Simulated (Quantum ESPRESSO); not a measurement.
# How the atoms sit in GaCuSe₂

GaCuSe₂ (space group I4̄2d, No. 122), a = 5.579 Å and c = 11.086 Å. The picture shows the structure after relaxing cell and atoms with vdW-DF in Quantum ESPRESSO.

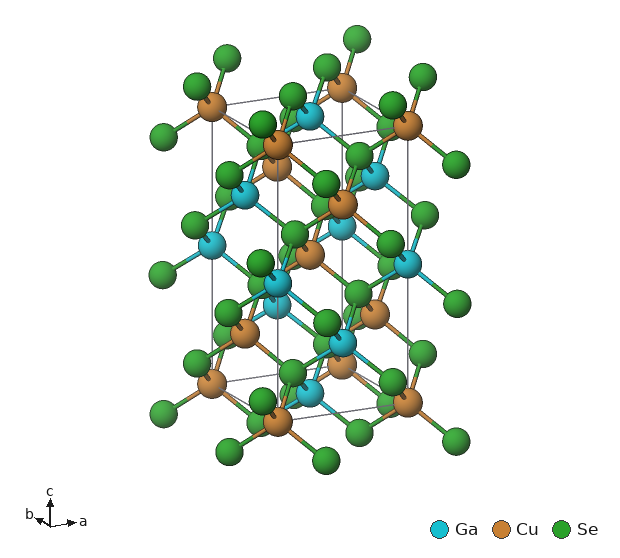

Thin lines mark the conventional cell. Atoms beyond the cell are drawn where they complete the neighbours of those inside.

Around each Ga lie four Se, at the corners of a tetrahedron, 2.44 Å away. Each Cu has four Se neighbours, 2.39 Å away, at the corners of a regular tetrahedron. The GaSe₄ tetrahedra share corners with one another. The CuSe₄ tetrahedra share corners with one another. Each Se is bound to two Cu and two Ga. Taken together, the bonds run through the whole crystal in three dimensions.

The conventional cell holds 4 formula units in 345.0 Å³, which makes a density of 5.61 g/cm³.

Run time: 19 min on 4 MPI ranks of Arm Neoverse V2, shared host (Quantum ESPRESSO's pw.x, cell relaxation, vdW-DF-cx, GaCuSe2, 8 atoms, k-mesh 6×6×6, cutoff 612.3 eV).

[This study's Quantum ESPRESSO runs used version 7.5.]
